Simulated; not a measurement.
# Monte Carlo for the magnet Fe₃ZnC

Fe₃ZnC (space group Pm3̄m, No. 221); a = 3.773 Å. Exchange couplings were computed with PBEsol (a plane-wave cutoff of 420 eV and 10 × 10 × 10 k-points), in the ferromagnetic state. A classical Heisenberg model with these couplings (pairs out to 8.0 Å, 648 spins in a periodic cell) was then sampled by Monte Carlo. The order parameter is 1 when all spins follow the pattern of the state that the couplings come from.

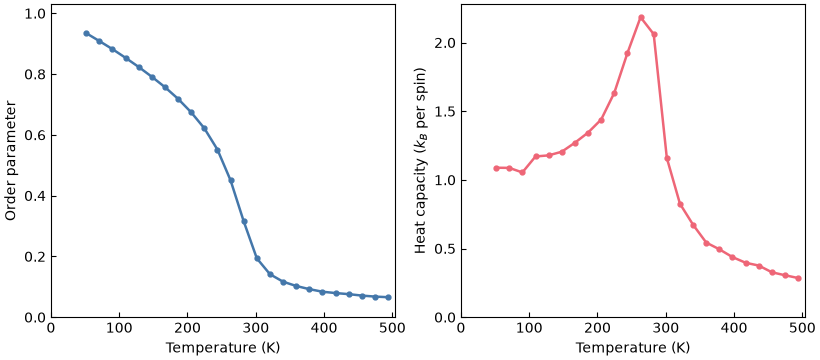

**At what temperature does the order melt in this model?** The heat capacity is highest at 263 K, and the order parameter falls through one half at 254 K.

**Mean-field theory with the same couplings gives 429 K. How far is that from the simulation, and why?** It lies 63 % above the peak. Mean-field theory leaves out fluctuations; the small cell also moves the peak down by a few per cent.

The heat capacity tends to about 1 k_B per spin at low temperature, as it must for classical spins; real, quantum spins freeze out and it goes to zero. This is the order of the calculation; it isn't set against experiment here. The cell is a computed one from the Materials Project, not a measured one.

Run time: 32 min on 4 threads of Arm Neoverse V1, shared host (SCF, exchange couplings and bands, from a saved state, PBEsol, spin-polarised, ZnFe3C, 5 atoms, k-mesh 10×10×10, cutoff 420 eV). The earlier runs whose files it reads are not counted.
